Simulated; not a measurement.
# SnSb (Fm-3m): exact exchange against the cheap answer, part 2 of 3

Aim: see how the gap and pressure of SnSb (Fm-3m) move with the amount and range of exact exchange, and what each run costs.

unnamed code; DFT at several levels, plane waves, PAW.

### Step 4. ωPBEh

Contents of input.yaml:

```yaml
crystal:
  lattice:
    - [0.0, 3.0650000133, 3.0650000133]
    - [3.0650000133, 0.0, 3.0650000133]
    - [3.0650000133, 3.0650000133, 0.0]
  atoms:
    - { symbol: Sn, position: [0.0, 0.0, 0.0] }
    - { symbol: Sb, position: [0.5, 0.5, 0.5] }
basis:
  ecutwfc: 420
  ecutrho_ratio: 4
kpoints:
  mp_grid: { grid: [6, 6, 6] }
hamiltonian:
  xc: wpbeh
scf:
  occupations: { method: gaussian, width: 0.05 }
  n_extra_bands: 9
output:
  forces: true
  stress: true
  eigenvalues: true
  populations: true
  dos: { projected: true, de: 0.02 }
  write_density: true
  write_potential: true
  elf: true
  volumetric_format: npy
```

Command:

```
$ dft run input.yaml --threads 4 --pin off --max-ram 8192MiB --backend cpu --events-out ev --progress --plain --runs-dir out
```

Standard output:

```text
Warning: output.stress: scf.convergence.dr2_threshold = 1e-7 eV (the SCF's general default) is looser than the 2e-10 eV advised for a printed stress (1e-10 eV for each atom of the cell: 2). What an SCF threshold leaves in a stress goes as its square root, and in the free energy as the threshold itself, and one threshold admits the most on a small cell: of the crystals measured, under no hybrid functional and no lock of the moments, on runs that ended without the residual-converged pass, on stresses that held no estimate of that error, the worst erred by over 100 MPa in a component at 1e-7 eV an atom and by under 5 at 1e-10. Set scf.convergence.dr2_threshold to 2e-10 eV or tighter. The threshold is an SCF's pass mark: one that does not reach it within its budget of iterations ends unconverged, or closes short of it on a stop that the run arms, and scf.convergence.dr2_threshold's page says what that costs each kind of run
Warning: output.stress: scf.exx.energy_threshold = 1e-6 eV is looser than the 2e-8 eV advised for a stress under a hybrid functional (1e-8 eV for each atom of the cell: 2). Every SCF of the exchange loop can meet its threshold on dr2 while the loop round them stops early: no threshold on dr2 bounds what that leaves in the stress. Set scf.exx.energy_threshold to 2e-8 eV or tighter. The threshold is the loop's pass mark: a loop that does not reach it within its budget of cycles ends unconverged, and scf.exx.energy_threshold's page has the law
Warning: RAYON_NUM_THREADS=4 ignored (pool sized by the plan → 4); use --threads N
scf.n_extra_bands = 9 over 15 filled bands (N_el = 29.0): the run solves 24 bands
Engine: dft, aarch64-unknown-linux-gnu
Pseudopotentials: kind: paw
Pseudopotential: Sn, paw, valence charge 14, recommended cutoff 420 eV (normal), Sn.paw
Pseudopotential: Sb, paw, valence charge 15, recommended cutoff 420 eV (normal), Sb.paw
Functional definition: wPBEh
  parameter a = 0.25
  parameter omega = 0.11/bohr
  exchange = wpbe_x - a*pbe_x_sr(omega) + a*exact_x_sr(omega)
  correlation = pbe_c
Crystal: 2 atoms, lattice volume = 57.587 Å³
Basis set: ecut = 420 eV, 1139 PW (Γ), exchange–correlation on 60×60×60 points (8 copies of the dense FFT grid, shifted against one another)
Bands: 24, of which v1, the nominal top of the filled ones, is band 15 counted from 1 (14 counted from 0)
Symmetry: 48 space group operations
Space group: Fm-3m (ITA 225), of the structure as read, at distance tolerance 3.9e-5 Å
k-points: 16 of 216
Non-local potential: Sn, projectors of the file, l = 0: 2, l = 1: 2, l = 2: 2, l = 3: 2
Non-local potential: Sb, projectors of the file, l = 0: 2, l = 1: 2, l = 2: 2, l = 3: 2
PAW form: soft (Blöchl's): semilocal exchange-correlation on the pseudo side does not see the compensation charge
PAW frozen core: Sn, regenerated for the run's functional, and the local potential with it (the file was generated under x = pbe(κ = 0.804, μ = 0.2195149727645171), c = pbe(β = 0.06672455060314922))
PAW frozen core: Sb, regenerated for the run's functional, and the local potential with it (the file was generated under x = pbe(κ = 0.804, μ = 0.2195149727645171), c = pbe(β = 0.06672455060314922))
PAW one-centre angular grid: Sn, 590 points (default); XC on 64 Gauss nodes
PAW one-centre angular grid: Sb, 590 points (default); XC on 64 Gauss nodes
Initial density: superposition of atomic densities (neutral atoms: chi_scale 0, normalization atom), corrected by the library's trained network
Initial wavefunctions: pseudopotential atomic-orbital guess
Functional: x = wpbeh, c = pbe(β = 0.06672455060314922), warm-up for x = wpbeh + 0.25 (exact − pbe) at short range (hse, ω = 0.20786987370883472 Å⁻¹), c = pbe(β = 0.06672455060314922); HSE06 as its authors and Libxc compose it (pw.x's `hse`: `xc: hse06`)
SCF iter   1: F=—  HF=-12502.299307 eV  |F-HF|=—  |Δ(HF+E_count)|=         —  Δρ=1.83e-3  dr2=2.67e-3  ethr=1.77e-3  ⟨swp⟩=12.2  Hψ=1955  notcnv=0
preconditioner: auto → Kerker (q_TF=auto, 2.434 Å⁻¹)  [metal: Δε(μ)=0.034 eV  Ē_g=21.127 eV  σ=0.050 eV  W_gap=0.36  n_scr=14 (ndim 8)  ℏωp=21.3 eV  f_vac=0.000  D(μ)=2.69/eV (n_scr^D=26)]
SCF iter   2: F=—  HF=-12502.299170 eV  |F-HF|=—  |Δ(HF+E_count)|=   1.37e-4  Δρ=9.39e-4  dr2=8.28e-4  ethr=9.22e-6  ⟨swp⟩=3.9  Hψ=970  notcnv=0  defer=3
iter 3 solved again at ethr=9.19e-8 eV; its pass at ethr=2.85e-6 eV (dr2=2.67e-5 eV) is discarded
SCF iter   3: F=—  HF=-12502.299025 eV  |F-HF|=—  |Δ(HF+E_count)|=   1.46e-4  Δρ=1.53e-4  dr2=2.44e-5  ethr=9.19e-8  ⟨swp⟩=4.1  Hψ=1435  notcnv=0  defer=1
SCF iter   4: F=—  HF=-12502.299023 eV  |F-HF|=—  |Δ(HF+E_count)|=   1.27e-6  Δρ=4.31e-5  dr2=9.50e-7  ethr=8.41e-8  ⟨swp⟩=3.1  Hψ=662  notcnv=0  defer=1
SCF iter   5: F=—  HF=-12502.299024 eV  |F-HF|=—  |Δ(HF+E_count)|=   7.17e-7  Δρ=1.22e-5  dr2=1.02e-7  ethr=3.27e-9  ⟨swp⟩=4.1  Hψ=887  notcnv=0  defer=1
SCF iter   6: F=—  HF=-12502.299024 eV  |F-HF|=—  |Δ(HF+E_count)|=   1.48e-8  Δρ=4.83e-6  dr2=2.05e-8  ethr=3.50e-10  ⟨swp⟩=3.2  Hψ=733  notcnv=0  defer=1
SCF iter   7: F=—  HF=-12502.299024 eV  |F-HF|=—  |Δ(HF+E_count)|=   1.94e-8  Δρ=1.43e-6  dr2=1.47e-9  ethr=7.07e-11  ⟨swp⟩=3.5  Hψ=702  notcnv=0  defer=1
SCF iter   8: F=-12502.299024 eV  HF=-12502.299024 eV  |F-HF|=4.73e-11  |Δ(HF+E_count)|=  5.13e-10  Δρ=4.05e-7  dr2=6.29e-11  ethr=5.07e-12  ⟨swp⟩=3.8  Hψ=796  notcnv=0  defer=1
SCF 1 converged in 8 iterations: F = -12502.299024 eV  dr2 = 6.29e-11
Initial density: handed on by an earlier stage of this run
Initial wavefunctions: those handed on with the density
Functional: x = wpbeh + 0.25 (exact − pbe) at short range (hse, ω = 0.20786987370883472 Å⁻¹), c = pbe(β = 0.06672455060314922); HSE06 as its authors and Libxc compose it (pw.x's `hse`: `xc: hse06`)
Exchange kernel: α = 0.2500, screened, ω = 0.2079 Å⁻¹, Wigner–Seitz truncation, v(0) = 1046.8479 eV·Å³, q-mesh 6×6×6, nearest image of the exchange supercell L = 26.01 Å, pair-density grid 18×18×18, without the augmentation charges, whose exchange is taken in its separable form by FFT convolution over the k-point mesh (sized by the pseudopotential files, 24×24×24 at the most), smooth part of the exact exchange by density-matrix convolution
Frozen-core exchange: fock
iter 1 solved again at ethr=2.39e-5 eV; its pass at ethr=1.00e-1 eV (dr2=6.92e-3 eV) is discarded
SCF iter   1: F=—  HF=-12510.614725 eV  |F-HF|=—  |Δ(HF+E_count)|=         —  Δρ=5.29e-3  dr2=8.80e-3  ethr=2.39e-5  ⟨swp⟩=4.9  Hψ=2211  notcnv=0
preconditioner: auto → none  [insulator: Δε(μ)=0.221 eV  Ē_g=13.602 eV  σ=0.050 eV  W_gap=0.59  n_scr=14 (ndim 8)  ℏωp=14.7 eV  f_vac=0.000  D(μ)=2.58/eV (n_scr^D=14)]
SCF iter   2: F=—  HF=-12510.612198 eV  |F-HF|=—  |Δ(HF+E_count)|=   2.53e-3  Δρ=1.99e-3  dr2=1.66e-3  ethr=2.39e-5  ⟨swp⟩=2.0  Hψ=616  notcnv=0
SCF iter   3: F=—  HF=-12510.616533 eV  |F-HF|=—  |Δ(HF+E_count)|=   4.34e-3  Δρ=9.44e-4  dr2=3.66e-4  ethr=3.85e-6  ⟨swp⟩=3.8  Hψ=718  notcnv=0
SCF iter   4: F=—  HF=-12510.616440 eV  |F-HF|=—  |Δ(HF+E_count)|=   9.31e-5  Δρ=7.16e-5  dr2=9.28e-6  ethr=1.15e-6  ⟨swp⟩=2.7  Hψ=643  notcnv=0
SCF iter   5: F=-12510.616484 eV  HF=-12510.616485 eV  |F-HF|=1.39e-6  |Δ(HF+E_count)|=   4.48e-5  Δρ=9.22e-5  dr2=3.72e-6  ethr=1.33e-8  ⟨swp⟩=4.2  Hψ=1294  notcnv=0  defer=1
SCF 2 stopped early in 5 iterations: F = -12510.616484 eV  dr2 = 3.72e-6
hybrid outer 1: dexx = +4.811e-3 eV, tail = 5.39e-5 eV
Exchange kernel: α = 0.2500, screened, ω = 0.2079 Å⁻¹, Wigner–Seitz truncation, v(0) = 1046.8479 eV·Å³, q-mesh 6×6×6, nearest image of the exchange supercell L = 26.01 Å, pair-density grid 18×18×18, without the augmentation charges, whose exchange is taken in its separable form by FFT convolution over the k-point mesh (sized by the pseudopotential files, 24×24×24 at the most), smooth part of the exact exchange by density-matrix convolution
Frozen-core exchange: fock
SCF iter   1: F=—  HF=-12510.616249 eV  |F-HF|=—  |Δ(HF+E_count)|=         —  Δρ=3.31e-5  dr2=1.30e-6  ethr=9.29e-7  ⟨swp⟩=3.7  Hψ=817  notcnv=0
preconditioner: auto → none  [insulator: Δε(μ)=0.216 eV  Ē_g=13.605 eV  σ=0.050 eV  W_gap=0.59  n_scr=14 (ndim 8)  ℏωp=14.7 eV  f_vac=0.000  D(μ)=2.55/eV (n_scr^D=14)]
SCF iter   2: F=—  HF=-12510.616249 eV  |F-HF|=—  |Δ(HF+E_count)|=   4.19e-7  Δρ=1.52e-5  dr2=2.16e-7  ethr=4.26e-9  ⟨swp⟩=4.5  Hψ=822  notcnv=0
SCF iter   3: F=—  HF=-12510.616249 eV  |F-HF|=—  |Δ(HF+E_count)|=   3.47e-7  Δρ=7.96e-6  dr2=3.96e-8  ethr=4.57e-10  ⟨swp⟩=4.3  Hψ=950  notcnv=0  defer=2
SCF iter   4: F=-12510.616249 eV  HF=-12510.616249 eV  |F-HF|=6.37e-10  |Δ(HF+E_count)|=   6.66e-9  Δρ=2.33e-6  dr2=2.05e-9  ethr=9.21e-11  ⟨swp⟩=2.8  Hψ=741  notcnv=0  defer=3
SCF 3 converged in 4 iterations: F = -12510.616249 eV  dr2 = 2.05e-9
  Residual-converged pass: ⟨swp⟩=3.2  Hψ=698  notcnv=0  max |occ|·‖R‖ = 2.4e-6 eV (tolerance 2.4e-6 eV)  dr2=2.07e-9  dr2_onsite=2.46e-10  max |Δocc| = 4.3e-11
hybrid outer 2: dexx = +3.331e-7 eV, tail = 8.84e-9 eV, Δε = 4.68e-3 eV (about 1.24e-4 eV left of the loop's levels)
hybrid SCF converged: 2 outer / 9 inner (+8 warm-up), last move |dexx| = 3.33e-7 eV, tail = 8.84e-9 eV
Stability not checked: this state was not tested for a lower state beside it, because the functional holds exact exchange (a hybrid, or Hartree-Fock), whose exchange loop this test does not read (fock_operator; see scf.lower_state_search)
Free energy (F): -12510.616249 eV
Frozen-core exchange: fock
Harris-Foulkes:  -12510.616249 eV  (|F-HF|=6.37e-10)
Internal energy: -12510.613065 eV  (E = F + TS)
E sigma→0 (E₀):  -12510.614657 eV
Entropy (-TS):   -0.003184 eV (-1.592 meV/atom)
Fermi energy:    9.806568 eV
--- Per-component energies (eV) ---
  E_band       = -308.698177
  E_kinetic    = 392.925551
  E_local      = -2453.211639  (includes V_loc(G=0)·N_el)
  E_nonlocal   = 329.080603
  E_hartree    = 1261.070059
  E_xc         = -411.414604
  E_vxc        = -153.809728  (∫ρ·V_xc dr)
  E_exx        = -76.673701  (= α·E_x^exact, valence–valence)
  E_paw        = -8748.057995  (= ΣΔE_a)
  E_vpaw       = -792.474998  (= ΣTr[D̂ρ^β])
  E_aug_tail   = -0.000002  (compensation charges beyond the density's cutoff)
  E_ewald      = -2804.659511
  E_core_change = 0.328177  (= ΣΔE_core)
  E_smearing   = -0.003184  (= −TS)
  E_closure    = -0.000002  (closes the sum)
  Σ components = -12510.616249   (vs F -12510.616249, Δ=-1.82e-12)
--- Forces (eV/Å), atoms counted from 1 ---
  atom   1  Sn    -0.00000000     0.00000000     0.00000000
  atom   2  Sb     0.00000000    -0.00000000    -0.00000000
  max |Σ_I F_I| component: 5.45e-29 eV/Å
--- Stress (GPa, compression-positive) ---
        0.256806       0.000000       0.000000
        0.000000       0.256806       0.000000
       -0.000000       0.000000       0.256806
  P = ⅓ Tr σ = 0.2568 GPa (2.568 kbar)
--- Band table (eV; the first three rows and the last of 16) ---
  k-point 0: bands = ["-21.3159", "-21.3159", "-21.2982", "-21.2982", "-21.2982", "-13.7250", "-13.7250", "-13.7071", "-13.7071", "-13.7071", "-3.1200", "7.6547", "9.0341", "9.0341", "9.0341", "15.1866", "15.1866", "15.1866", "15.9284", "15.9284", "15.9284", "17.7116", "18.5869", "18.5869"]
  k-point 1: bands = ["-21.3153", "-21.3153", "-21.2977", "-21.2973", "-21.2973", "-13.7286", "-13.7286", "-13.7069", "-13.7053", "-13.7053", "-2.7720", "5.4202", "9.0968", "9.0968", "10.4857", "13.7744", "13.7744", "14.1519", "15.9054", "16.5847", "16.5847", "19.8601", "20.5145", "20.5145"]
  k-point 2: bands = ["-21.3142", "-21.3142", "-21.2968", "-21.2955", "-21.2955", "-13.7361", "-13.7361", "-13.7066", "-13.7011", "-13.7011", "-1.7604", "2.6925", "9.3770", "9.3770", "11.2299", "11.9758", "11.9758", "12.7629", "17.5648", "18.3764", "18.3764", "23.3319", "23.8048", "23.8048"]
  k-point 15: bands = ["-21.3166", "-21.3129", "-21.2980", "-21.2940", "-21.2921", "-13.7506", "-13.7270", "-13.7081", "-13.6980", "-13.6925", "0.0766", "2.5773", "4.6364", "5.8165", "9.3556", "13.9923", "14.5703", "18.1308", "18.1402", "19.5062", "22.7417", "22.8224", "23.8284", "23.8859"]
--- Löwdin populations: 2 sites ---
  site symbol       q [e]
     0     Sn     13.9572
     1     Sb     14.9807
  spilling = 0.002142 (of n_electrons = 29.000000)
```

Run time: 16 s. Hardware: 4 threads of Arm Neoverse V2, shared host; peak memory 1.8 GiB.

In short: volume 28.793 Å³/atom, pressure 0.26 GPa, a metal on this mesh.

The density of states, summed over windows 1 eV wide (Fermi level at zero):

| from | to | total | Sb 5p | Sn 5p | Sn 5s | Sb 5s |
| --- | --- | --- | --- | --- | --- | --- |
| -7 | -6 | 0.53 | 0.12 | 0.03 | 0.26 | 0.12 |
| -6 | -5 | 0.22 | 0.06 | 0.03 | 0.08 | 0.05 |
| -5 | -4 | 0.54 | 0.25 | 0.20 | 0.05 | 0.03 |
| -4 | -3 | 0.85 | 0.44 | 0.35 | 0.04 | 0.02 |
| -3 | -2 | 1.24 | 0.69 | 0.47 | 0.04 | 0.03 |
| -2 | -1 | 1.17 | 0.70 | 0.38 | 0.05 | 0.03 |
| -1 | 0 | 1.17 | 0.68 | 0.33 | 0.10 | 0.04 |
| 0 | 1 | 0.91 | 0.38 | 0.29 | 0.16 | 0.05 |
| 1 | 2 | 0.21 | 0.06 | 0.09 | 0.03 | 0.01 |
| 2 | 3 | 0.93 | 0.20 | 0.60 | 0.02 | 0.05 |
| 3 | 4 | 1.52 | 0.35 | 0.68 | 0.05 | 0.10 |
| 4 | 5 | 0.92 | 0.23 | 0.31 | 0.04 | 0.04 |
| 5 | 6 | 1.56 | 0.42 | 0.53 | 0.04 | 0.03 |

Below -7 eV the file holds 1.5 more states, down to its end at -10 eV.

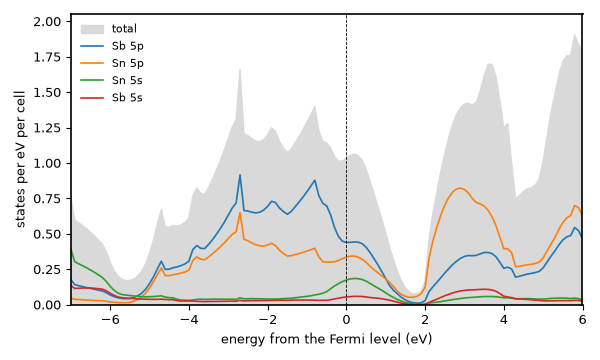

Total and projected density of states, in bins of 0.1 eV; the range shown is -7 to 6 eV.

The maps below are laid out on this run's own conventional cell (a, b, c = 6.130, 6.130, 6.130 Å).

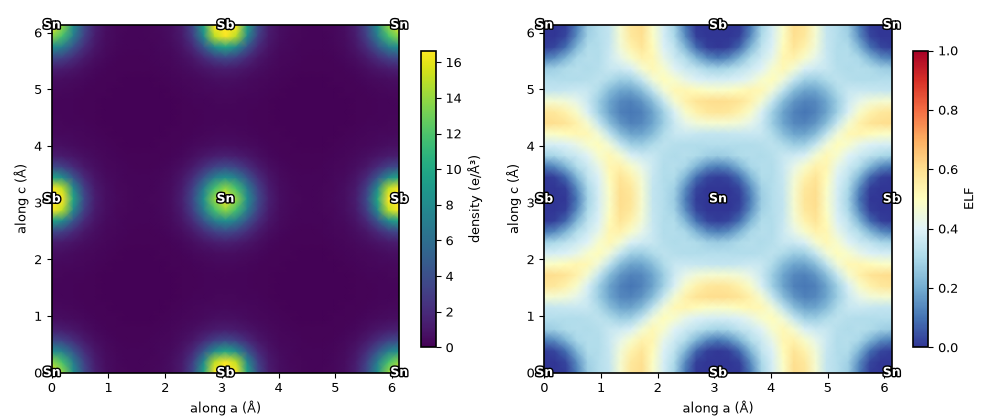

Density (left) and ELF (right) in a lattice plane of the grid's cell (edges 6.13 and 6.13 Å, at 0.000 of the third edge), which holds Sn and Sb. Only atoms in the plane are labelled; the density scale stops at 16.66 e/Å³. Both are smooth fields of the valence electrons: close to the nuclei they are not physical.

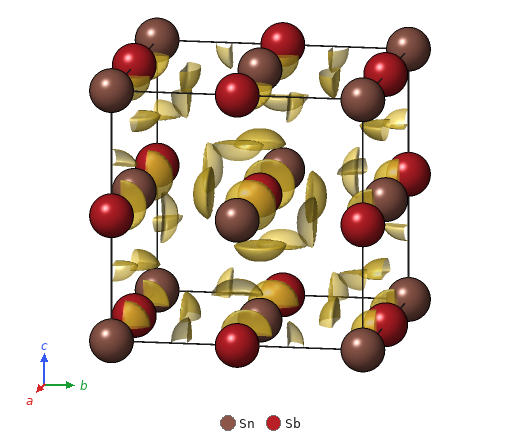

Surface of ELF = 0.54, drawn in one cell.

Outside the cores ELF peaks at 0.60 on the Sb–Sn line, 1.3 Å from Sb.

[end of part 2 of 3]
